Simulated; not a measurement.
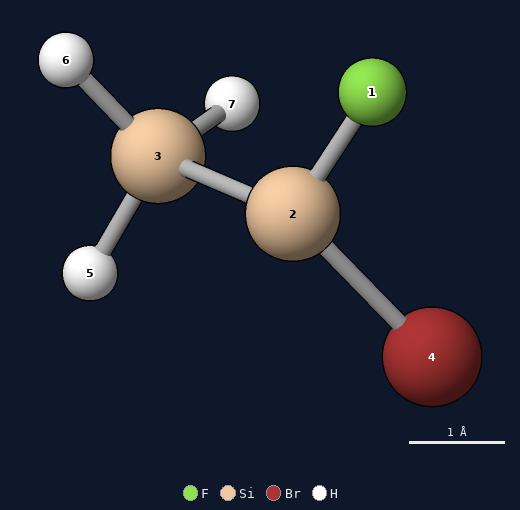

**Figure 1.** The starting structure (ball-and-stick view, seen at a tilt; atoms are numbered from 1 in the order of the input).

Run report: Si2H3BrF, molecular dynamics

System: Si2H3BrF, multiplicity 2.
Method: UKS revPBE-d3bjatm/def2-SVP.

The geometry comes from this level: PBE0-D4/def2-TZVP. Figures and captions count atoms from 1; the log counts them from 0 in places.

Input file:
```yaml
crystal:
  periodic: [false, false, false]
  atoms:
    - {symbol: F, position_ang: [-0.117538, -2.215050, 0.950986]}
    - {symbol: Si, position_ang: [-0.941179, -0.952283, 0.403103]}
    - {symbol: Si, position_ang: [0.521081, 0.870769, 0.084370]}
    - {symbol: Br, position_ang: [-1.803280, -1.530601, -1.565505]}
    - {symbol: H, position_ang: [-0.302340, 1.986047, -0.445842]}
    - {symbol: H, position_ang: [1.099110, 1.247287, 1.399593]}
    - {symbol: H, position_ang: [1.605345, 0.525830, -0.872406]}
basis:
  gaussian: {orbitals: def2-SVP}
magnetization: {spin_polarized: true, initial_magnetization: 1}
hamiltonian: {xc: {name: revPBE}, dispersion: d3bjatm}
md: {timestep: 2 fs, n_steps: 20, ensemble: nvt_langevin, temperature: 700, initial_velocities: maxwell_boltzmann, friction: 0.01, seed: 686}
```

Run on 4 threads of Intel Xeon, 15 GiB of memory available, shared host.

Command:
```bash
dft run in.yaml --threads 4 --pin off --events-out ev --progress --plain --max-ram 10444MiB
```

What the program printed:
```
Functional definition: revPBE
  name "revPBE"
  cite "Zhang & Yang, Phys. Rev. Lett. 80, 890 (1998) doi:10.1103/PhysRevLett.80.890"
  cite "Perdew, Burke & Ernzerhof, Phys. Rev. Lett. 77, 3865 (1996) doi:10.1103/PhysRevLett.77.3865"
  parameter kappa = 1.245
  parameter beta = 0.06672455060314922
  exchange = pbe_x(kappa = kappa, mu = beta*pi^2/3)
  correlation = pbe_c(beta = beta)
1059 factors; their error is unknown
mean field evaluation 1: about -88540.8942 eV, gradient 2.3e1 eV
mean field evaluation 2: about -88532.7483 eV, gradient 5.5e1 eV
mean field evaluation 4: about -88542.8675 eV, gradient 2.2e0 eV
mean field evaluation 8: about -88542.7815 eV, gradient 8.9e-2 eV
mean field evaluation 16: about -88542.7815 eV, gradient 3.4e-5 eV
mean field -88542.78150327 eV, -3253.8872037922 hartree, gradient 3.4e-5 eV, S^2 0.752342; 0 other end points of the search recorded, 0 dependent functions left out
the calculation of the forces begins
reference -88542.78154623 eV, -3253.8872053709 hartree; 38, 37 occupied and 59, 60 virtual orbitals, 1059 factors
md step     0: t =     0.00 fs  T =   600.0 K  F+E_penalty+E_count = -88543.20699489 eV  E_kin = 0.542892 eV  (28 SCF iters)
these checks for a lower state are left out or cut short: starts, cluster_reference, orbital_swaps, neighbouring_geometries, increment
1059 factors; their error is unknown
mean field -88542.79614918 eV, -3253.8877420194 hartree, gradient 2.4e-5 eV, S^2 0.752260; 0 other end points of the search recorded, 0 dependent functions left out
[... from here on the field's lines of each further geometry are left out, up to the last ...]
md step     1: t =     2.00 fs  T =   675.4 K  F+E_penalty+E_count = -88543.22153323 eV  E_kin = 0.611144 eV  (31 SCF iters, 3 dispersion substeps)
md step     2: t =     4.00 fs  T =   752.9 K  F+E_penalty+E_count = -88543.19028945 eV  E_kin = 0.681232 eV  (30 SCF iters, 3 dispersion substeps)
md step     3: t =     6.00 fs  T =   765.7 K  F+E_penalty+E_count = -88543.13197522 eV  E_kin = 0.692784 eV  (31 SCF iters, 3 dispersion substeps)
md step     4: t =     8.00 fs  T =   679.6 K  F+E_penalty+E_count = -88543.06933668 eV  E_kin = 0.614909 eV  (31 SCF iters, 3 dispersion substeps)
md step     5: t =    10.00 fs  T =   638.1 K  F+E_penalty+E_count = -88543.00199299 eV  E_kin = 0.577321 eV  (30 SCF iters, 3 dispersion substeps)
md step     6: t =    12.00 fs  T =   581.1 K  F+E_penalty+E_count = -88542.94072388 eV  E_kin = 0.525795 eV  (31 SCF iters, 3 dispersion substeps)
md step     7: t =    14.00 fs  T =   606.1 K  F+E_penalty+E_count = -88542.90473212 eV  E_kin = 0.548396 eV  (31 SCF iters, 3 dispersion substeps)
md step     8: t =    16.00 fs  T =   649.8 K  F+E_penalty+E_count = -88542.87418804 eV  E_kin = 0.587983 eV  (31 SCF iters, 3 dispersion substeps)
md step     9: t =    18.00 fs  T =   703.0 K  F+E_penalty+E_count = -88542.85937114 eV  E_kin = 0.636070 eV  (31 SCF iters, 3 dispersion substeps)
md step    10: t =    20.00 fs  T =   702.7 K  F+E_penalty+E_count = -88542.86834153 eV  E_kin = 0.635804 eV  (31 SCF iters, 3 dispersion substeps)
md step    11: t =    22.00 fs  T =   627.3 K  F+E_penalty+E_count = -88542.89037370 eV  E_kin = 0.567561 eV  (31 SCF iters, 3 dispersion substeps)
md step    12: t =    24.00 fs  T =   691.4 K  F+E_penalty+E_count = -88542.90332514 eV  E_kin = 0.625626 eV  (31 SCF iters, 3 dispersion substeps)
md step    13: t =    26.00 fs  T =   796.0 K  F+E_penalty+E_count = -88542.93252352 eV  E_kin = 0.720272 eV  (32 SCF iters, 3 dispersion substeps)
md step    14: t =    28.00 fs  T =   914.2 K  F+E_penalty+E_count = -88543.01699817 eV  E_kin = 0.827186 eV  (32 SCF iters, 3 dispersion substeps)
md step    15: t =    30.00 fs  T =   990.8 K  F+E_penalty+E_count = -88543.04766069 eV  E_kin = 0.896477 eV  (31 SCF iters, 5 dispersion substeps)
md step    16: t =    32.00 fs  T =   920.4 K  F+E_penalty+E_count = -88543.00540258 eV  E_kin = 0.832775 eV  (31 SCF iters, 5 dispersion substeps)
md step    17: t =    34.00 fs  T =   975.0 K  F+E_penalty+E_count = -88542.97128427 eV  E_kin = 0.882236 eV  (30 SCF iters, 5 dispersion substeps)
md step    18: t =    36.00 fs  T =   758.0 K  F+E_penalty+E_count = -88542.95481235 eV  E_kin = 0.685874 eV  (30 SCF iters, 5 dispersion substeps)
md step    19: t =    38.00 fs  T =   722.9 K  F+E_penalty+E_count = -88542.90018985 eV  E_kin = 0.654092 eV  (32 SCF iters, 5 dispersion substeps)
the calculation of the forces begins
reference -88542.40315038 eV, -3253.8732995802 hartree; 38, 37 occupied and 59, 60 virtual orbitals, 1059 factors
1059 factors; their error is unknown
mean field evaluation 192: about -88542.4031 eV, gradient 8.9e-5 eV
mean field -88542.40310615 eV, -3253.8732979545 hartree, gradient 1.6e-5 eV, S^2 0.753575; 1 other end points of the search recorded, 0 dependent functions left out
the calculation of the forces begins
reference -88542.40315038 eV, -3253.8732995802 hartree; 38, 37 occupied and 59, 60 virtual orbitals, 1059 factors
md step    20: t =    40.00 fs  T =   619.4 K  F+E_penalty+E_count = -88542.80691459 eV  E_kin = 0.560439 eV  (31 SCF iters, 5 dispersion substeps)
```

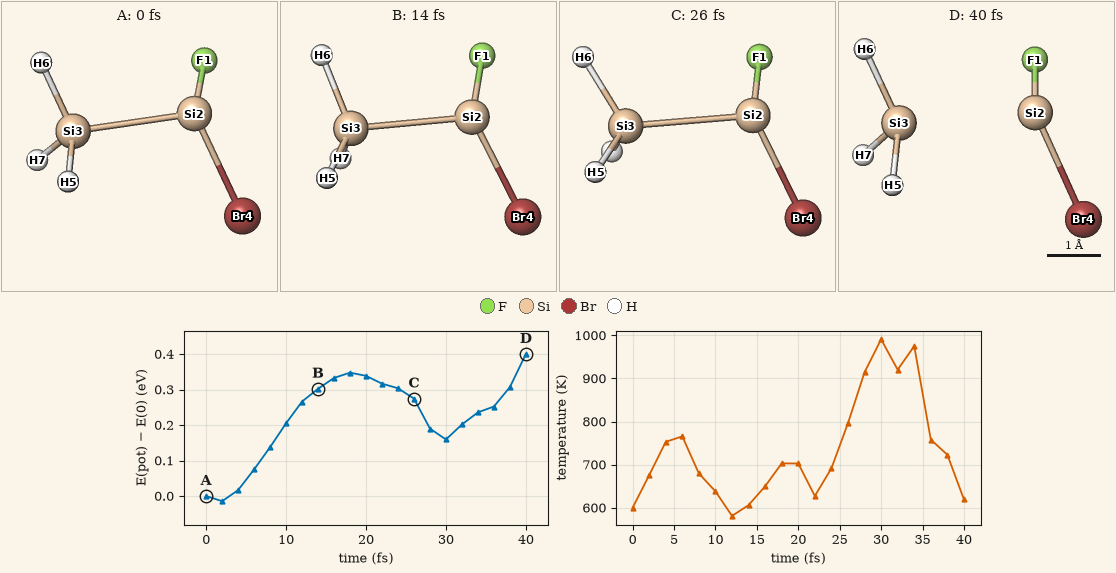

**Figure 2.** Frames of the molecular dynamics (ball-and-stick, seen at a tilt) above the curves, on which the letters mark them. The trajectory kept here has 21 frames over 40 fs. The temperature starts at 600 K, ranges from 581 to 991 K and averages 793 K over the second half. The potential energy ends 0.400 eV above its first value. After an unweighted best fit of the last frame on the first, the root-mean-square displacement is 0.17 Å.

```
Total energy: -88542.80695883 eV, -3253.8881392668 hartree
Atom 0 at     0.143174    -2.075859     0.940164 Å, force     1.160186    -1.829351     0.678541 eV/Å
Atom 1 at    -0.841994    -0.938453     0.428265 Å, force    -0.550946     2.304595    -1.091279 eV/Å
Atom 2 at     0.919111     0.920738    -0.120596 Å, force    -1.015246     0.289422     0.274338 eV/Å
Atom 3 at    -1.944697    -1.643848    -1.476560 Å, force     0.336611     0.146030     0.383276 eV/Å
Atom 4 at     0.086273     1.996336    -0.890038 Å, force     0.385033    -0.261295     0.813144 eV/Å
Atom 5 at     1.732642     1.364613     1.171626 Å, force    -0.744477    -0.220815    -0.955586 eV/Å
Atom 6 at     1.837991     0.497880    -1.203943 Å, force     0.428839    -0.428586    -0.102434 eV/Å
Dipole moment:     0.089340     0.237201     0.154897 e Å
```

Trajectory as extended XYZ (Å, eV, eV/Å), 21 frames, from step=0 to step=20:
```
7
Properties=species:S:1:pos:R:3:forces:R:3 step=0 time_fs=0.0 energy=-88543.20700 temperature=600.0
F    -0.1175   -2.2151    0.9510    0.8960  -1.2971   0.6062
Si   -0.9412   -0.9523    0.4031   -0.8431   1.2270  -0.0703
Si    0.5211    0.8708    0.0844   -0.0763  -0.1240  -0.0095
Br   -1.8033   -1.5306   -1.5655   -0.1948  -0.0875  -0.4793
H    -0.3023    1.9860   -0.4458   -0.1809   0.2592  -0.1245
H     1.0991    1.2473    1.3996    0.1422   0.0897   0.2960
H     1.6053    0.5258   -0.8724    0.2569  -0.0673  -0.2186
7
Properties=species:S:1:pos:R:3:forces:R:3 step=1 time_fs=2.0 energy=-88543.22153 temperature=675.4
F    -0.1067   -2.2178    0.9612    0.5455  -0.6985   0.3316
Si   -0.9350   -0.9416    0.3898   -0.5950   0.6584   0.3166
Si    0.5319    0.8708    0.0820    0.3597  -0.3120  -0.5418
Br   -1.8121   -1.5330   -1.5608   -0.1956  -0.1055  -0.5438
H    -0.2459    2.0043   -0.4931   -0.1304   0.1904   0.0036
H     1.1312    1.2111    1.4031    0.1308   0.1139   0.1575
H     1.5894    0.4392   -0.9308   -0.1150   0.1533   0.2761
7
Properties=species:S:1:pos:R:3:forces:R:3 step=2 time_fs=4.0 energy=-88543.19029 temperature=752.9
F    -0.0910   -2.2223    0.9744    0.1580  -0.0377   0.0084
Si   -0.9289   -0.9304    0.3765   -0.3206   0.0276   0.7567
Si    0.5421    0.8693    0.0761    0.5838  -0.3035  -0.7938
Br   -1.8207   -1.5347   -1.5554   -0.2012  -0.1314  -0.6152
H    -0.1941    2.0307   -0.5404    0.0116  -0.0186   0.1962
H     1.1700    1.1671    1.4111    0.0351   0.1154  -0.1199
H     1.5614    0.3499   -0.9749   -0.2666   0.3482   0.5675
7
Properties=species:S:1:pos:R:3:forces:R:3 step=3 time_fs=6.0 energy=-88543.13197 temperature=765.7
F    -0.0729   -2.2274    0.9882   -0.1792   0.5477  -0.3023
Si   -0.9220   -0.9201    0.3632   -0.1091  -0.5226   1.1853
Si    0.5531    0.8668    0.0664    0.5588  -0.0969  -0.7457
Br   -1.8297   -1.5361   -1.5504   -0.2038  -0.1578  -0.6821
H    -0.1368    2.0665   -0.5803    0.1364  -0.2801   0.3868
H     1.2141    1.1270    1.4129   -0.0801   0.1028  -0.3934
H     1.5103    0.2736   -0.9987   -0.1230   0.4070   0.5513
7
Properties=species:S:1:pos:R:3:forces:R:3 step=4 time_fs=8.0 energy=-88543.06934 temperature=679.6
F    -0.0566   -2.2317    0.9994   -0.4133   0.9737  -0.5466
Si   -0.9143   -0.9110    0.3519   -0.0055  -0.9139   1.5079
Si    0.5676    0.8645    0.0553    0.2889   0.1879  -0.4758
Br   -1.8394   -1.5385   -1.5469   -0.1872  -0.1677  -0.7066
H    -0.0753    2.1023   -0.6015    0.1875  -0.4708   0.4933
H     1.2581    1.0893    1.4004   -0.1273   0.1075  -0.4897
H     1.4464    0.2153   -0.9979    0.2569   0.2833   0.2175
7
Properties=species:S:1:pos:R:3:forces:R:3 step=5 time_fs=10.0 energy=-88543.00199 temperature=638.1
F    -0.0423   -2.2353    1.0075   -0.5854   1.2999  -0.7349
Si   -0.9081   -0.9017    0.3444    0.0558  -1.1994   1.7323
Si    0.5852    0.8641    0.0448   -0.0230   0.3787  -0.0919
Br   -1.8484   -1.5415   -1.5440   -0.1566  -0.1595  -0.6931
H    -0.0067    2.1310   -0.5997    0.1452  -0.4955   0.4603
H     1.3043    1.0537    1.3734   -0.1055   0.1260  -0.4039
H     1.3909    0.1634   -0.9807    0.6694   0.0498  -0.2688
7
Properties=species:S:1:pos:R:3:forces:R:3 step=6 time_fs=12.0 energy=-88542.94072 temperature=581.1
F    -0.0291   -2.2382    1.0134   -0.7398   1.5826  -0.8940
Si   -0.9047   -0.8922    0.3382    0.1530  -1.4153   1.9138
Si    0.6036    0.8668    0.0347   -0.0661   0.2036   0.0801
Br   -1.8570   -1.5452   -1.5411   -0.1307  -0.1488  -0.6792
H     0.0666    2.1512   -0.5814    0.0291  -0.3387   0.2936
H     1.3453    1.0278    1.3422   -0.0416   0.1305  -0.2404
H     1.3593    0.1053   -0.9699    0.7960  -0.0140  -0.4738
7
Properties=species:S:1:pos:R:3:forces:R:3 step=7 time_fs=14.0 energy=-88542.90473 temperature=606.1
F    -0.0182   -2.2386    1.0182   -0.8473   1.7757  -1.0072
Si   -0.9009   -0.8837    0.3328    0.2540  -1.5303   2.0178
Si    0.6215    0.8733    0.0244    0.2682  -0.5071  -0.0815
Br   -1.8664   -1.5500   -1.5379   -0.1002  -0.1316  -0.6477
H     0.1364    2.1609   -0.5544   -0.1530   0.0288   0.0205
H     1.3888    1.0173    1.3065    0.0209   0.1133  -0.0610
H     1.3610    0.0489   -0.9786    0.5574   0.2513  -0.2408
7
Properties=species:S:1:pos:R:3:forces:R:3 step=8 time_fs=16.0 energy=-88542.87419 temperature=649.8
F    -0.0085   -2.2342    1.0188   -0.8960   1.8531  -1.0542
Si   -0.8962   -0.8770    0.3300    0.3414  -1.5303   2.0178
Si    0.6403    0.8818    0.0125    0.6017  -1.1906  -0.3761
Br   -1.8759   -1.5557   -1.5341   -0.0605  -0.1022  -0.5877
H     0.1964    2.1763   -0.5331   -0.2868   0.3022  -0.1985
H     1.4429    1.0283    1.2615    0.0673   0.0723   0.1208
H     1.3856    0.0062   -0.9979    0.2328   0.5954   0.0779
7
Properties=species:S:1:pos:R:3:forces:R:3 step=9 time_fs=18.0 energy=-88542.85937 temperature=703.0
F     0.0014   -2.2258    1.0134   -0.8879   1.8218  -1.0355
Si   -0.8906   -0.8729    0.3301    0.3933  -1.4316   1.9366
Si    0.6610    0.8891    0.0001    0.7374  -1.3856  -0.6271
Br   -1.8853   -1.5612   -1.5296   -0.0148  -0.0643  -0.5119
H     0.2464    2.2053   -0.5234   -0.3065   0.2311  -0.2712
H     1.5057    1.0610    1.2111    0.0759   0.0073   0.2626
H     1.4189   -0.0234   -1.0091    0.0026   0.8213   0.2464
7
Properties=species:S:1:pos:R:3:forces:R:3 step=10 time_fs=20.0 energy=-88542.86834 temperature=702.7
F     0.0129   -2.2152    1.0068   -0.8405   1.7060  -0.9788
Si   -0.8845   -0.8732    0.3334    0.4087  -1.2531   1.7963
Si    0.6829    0.8939   -0.0121    0.7432  -1.0418  -0.6380
Br   -1.8942   -1.5669   -1.5252    0.0388  -0.0254  -0.4206
H     0.2888    2.2480   -0.5200   -0.2400  -0.1631  -0.2170
H     1.5712    1.1044    1.1693   -0.0305  -0.0875   0.2454
H     1.4519   -0.0345   -1.0050   -0.0797   0.8649   0.2126
7
Properties=species:S:1:pos:R:3:forces:R:3 step=11 time_fs=22.0 energy=-88542.89037 temperature=627.3
F     0.0257   -2.2049    0.9997   -0.7816   1.5455  -0.9005
Si   -0.8806   -0.8773    0.3393    0.4351  -1.0269   1.6238
Si    0.7053    0.8969   -0.0249    0.6205  -0.3468  -0.2446
Br   -1.9021   -1.5726   -1.5213    0.0852   0.0046  -0.3336
H     0.3166    2.2905   -0.5183   -0.1609  -0.6058  -0.1299
H     1.6334    1.1497    1.1416   -0.2552  -0.2036   0.0741
H     1.4776   -0.0121   -0.9870    0.0569   0.6331  -0.0892
7
Properties=species:S:1:pos:R:3:forces:R:3 step=12 time_fs=24.0 energy=-88542.90333 temperature=691.4
F     0.0368   -2.1938    0.9922   -0.6849   1.3161  -0.7840
Si   -0.8782   -0.8833    0.3488    0.4452  -0.7398   1.3995
Si    0.7286    0.8992   -0.0369    0.3539   0.3752   0.3641
Br   -1.9093   -1.5777   -1.5166    0.1266   0.0314  -0.2457
H     0.3295    2.3106   -0.5328   -0.1151  -0.8581  -0.0534
H     1.6894    1.1996    1.1229   -0.4958  -0.3221  -0.1400
H     1.4937    0.0326   -0.9740    0.3700   0.1973  -0.5405
7
Properties=species:S:1:pos:R:3:forces:R:3 step=13 time_fs=26.0 energy=-88542.93252 temperature=796.0
F     0.0450   -2.1794    0.9863   -0.4960   0.9480  -0.6055
Si   -0.8749   -0.8924    0.3614    0.3778  -0.3190   1.0675
Si    0.7534    0.9033   -0.0473    0.1345   0.6431   0.6456
Br   -1.9163   -1.5839   -1.5124    0.1780   0.0620  -0.1320
H     0.3364    2.3033   -0.5639   -0.1281  -0.8496  -0.0079
H     1.7326    1.2514    1.0988   -0.5994  -0.4031  -0.2160
H     1.5196    0.0780   -0.9872    0.5333  -0.0814  -0.7518
7
Properties=species:S:1:pos:R:3:forces:R:3 step=14 time_fs=28.0 energy=-88543.01700 temperature=914.2
F     0.0523   -2.1622    0.9795   -0.2129   0.4495  -0.3653
Si   -0.8703   -0.9024    0.3748    0.2313   0.2216   0.6342
Si    0.7783    0.9108   -0.0575    0.1332  -0.0217   0.2455
Br   -1.9231   -1.5917   -1.5089    0.2304   0.0935  -0.0037
H     0.3368    2.2607   -0.5966   -0.2569  -0.4238  -0.0930
H     1.7440    1.2903    1.0632   -0.4121  -0.3641   0.0125
H     1.5715    0.1167   -1.0334    0.2870   0.0451  -0.4303
7
Properties=species:S:1:pos:R:3:forces:R:3 step=15 time_fs=30.0 energy=-88543.04766 temperature=990.8
F     0.0626   -2.1424    0.9705    0.1326  -0.1277  -0.0878
Si   -0.8652   -0.9112    0.3880    0.0217   0.8130   0.1583
Si    0.8026    0.9186   -0.0674    0.1117  -1.1628  -0.4299
Br   -1.9297   -1.6003   -1.5049    0.2746   0.1217   0.1197
H     0.3278    2.1930   -0.6335   -0.5014   0.3154  -0.3014
H     1.7270    1.3130    1.0277    0.0172  -0.1819   0.4979
H     1.6362    0.1620   -1.0915   -0.0563   0.2223   0.0431
7
Properties=species:S:1:pos:R:3:forces:R:3 step=16 time_fs=32.0 energy=-88543.00540 temperature=920.4
F     0.0750   -2.1218    0.9623    0.5394  -0.7686   0.2111
Si   -0.8590   -0.9195    0.4014   -0.2676   1.4372  -0.3210
Si    0.8272    0.9239   -0.0771   -0.0994  -1.8326  -0.9860
Br   -1.9346   -1.6088   -1.5003    0.3122   0.1437   0.2310
H     0.2999    2.1323   -0.6809   -0.6495   0.7561  -0.3839
H     1.7088    1.3247    1.0073    0.3910   0.0513   0.9373
H     1.6975    0.2243   -1.1376   -0.2262   0.2128   0.3115
7
Properties=species:S:1:pos:R:3:forces:R:3 step=17 time_fs=34.0 energy=-88542.97128 temperature=975.0
F     0.0897   -2.1034    0.9552    0.9219  -1.3497   0.4752
Si   -0.8532   -0.9272    0.4129   -0.5436   1.9848  -0.7307
Si    0.8523    0.9266   -0.0874   -0.2663  -1.7248  -1.3124
Br   -1.9387   -1.6178   -1.4951    0.3383   0.1565   0.3166
H     0.2595    2.0904   -0.7419   -0.5423   0.6411  -0.1771
H     1.7058    1.3351    1.0119    0.4029   0.1641   0.9474
H     1.7577    0.2963   -1.1758   -0.3109   0.1279   0.4810
7
Properties=species:S:1:pos:R:3:forces:R:3 step=18 time_fs=36.0 energy=-88542.95481 temperature=758.0
F     0.1058   -2.0890    0.9487    1.1957  -1.7627   0.6591
Si   -0.8485   -0.9332    0.4213   -0.7267   2.3496  -1.0121
Si    0.8760    0.9258   -0.0987   -0.3144  -1.0650  -1.1947
Br   -1.9414   -1.6269   -1.4892    0.3489   0.1602   0.3684
H     0.2079    2.0609   -0.8069   -0.2257   0.2324   0.2277
H     1.7181    1.3446    1.0474    0.0180   0.0818   0.4050
H     1.8061    0.3689   -1.2056   -0.2957   0.0038   0.5466
7
Properties=species:S:1:pos:R:3:forces:R:3 step=19 time_fs=38.0 energy=-88542.90019 temperature=722.9
F     0.1231   -2.0796    0.9437    1.3072  -1.9569   0.7397
Si   -0.8445   -0.9373    0.4267   -0.7657   2.4878  -1.1411
Si    0.8981    0.9230   -0.1097   -0.5600  -0.2339  -0.5285
Br   -1.9432   -1.6351   -1.4830    0.3485   0.1555   0.3892
H     0.1435    2.0331   -0.8594    0.1437  -0.1385   0.6210
H     1.7322    1.3556    1.1107   -0.4734  -0.1018  -0.3941
H     1.8244    0.4392   -1.2137   -0.0003  -0.2122   0.3138
7
Properties=species:S:1:pos:R:3:forces:R:3 step=20 time_fs=40.0 energy=-88542.80691 temperature=619.4
F     0.1432   -2.0759    0.9402    1.1602  -1.8294   0.6785
Si   -0.8420   -0.9385    0.4283   -0.5509   2.3046  -1.0913
Si    0.9191    0.9207   -0.1206   -1.0152   0.2894   0.2743
Br   -1.9447   -1.6438   -1.4766    0.3366   0.1460   0.3833
H     0.0863    1.9963   -0.8900    0.3850  -0.2613   0.8131
H     1.7326    1.3646    1.1716   -0.7445  -0.2208  -0.9556
H     1.8380    0.4979   -1.2039    0.4288  -0.4286  -0.1024
```

Key numbers:

```tsv
quantity	value
outcome	finished
mean temperature over the second half	793 K
trajectory	20 steps, 40 fs
ensemble	nvt_langevin
temperature in the input	700 K
time step	2 fs
potential energy (last step)	−88542.8070 eV
mean-field energy (last step)	−88542.4032 eV
dispersion energy (last step)	−0.4038 eV
⟨S²⟩ (last step)	0.754
SCF solution under orbital rotations (last step)	stable
largest force (length of the vector) (last step)	2.609 eV/Å
dipole moment (last step)	1.43 D
wall time	15 s (CPU time 53 s)
peak memory	0.45 GiB
```

Remarks:

So short a trajectory is not equilibrated. The logged temperature at the start can lie below the typed one, since it is counted over all degrees of freedom.
